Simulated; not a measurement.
# Vibrational modes of BaSi

BaSi (space group Cmcm, No. 63), with a = 4.951 Å, b = 11.924 Å and c = 4.071 Å. Drawn are two of the zone-centre modes. The arrows give direction and relative size of each atom's displacement. Modes computed with PBEsol from force constants that density-functional perturbation theory gave on 2 × 2 × 4 wavevectors, at the computed lattice constants.

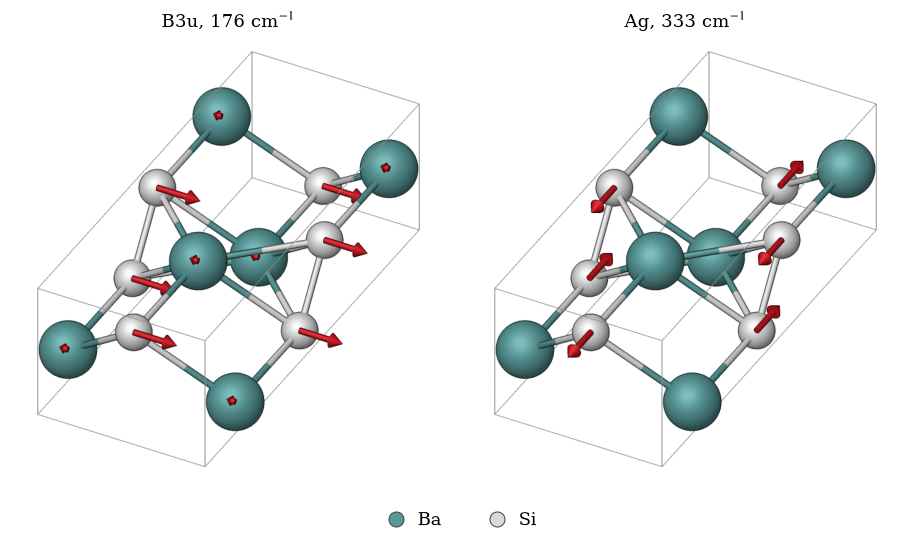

- The B3u mode at 176 cm⁻¹: Si has 83 % of the kinetic energy.
- The Ag mode at 333 cm⁻¹: only Si atoms move.

Run time: 8.1 min on 2 threads of AMD EPYC 9R45 (Zen 5), shared host (DFPT phonons, PBEsol, BaSi, 4 atoms, k-mesh 8×8×12, cutoff 420 eV, q-mesh 2×2×4).
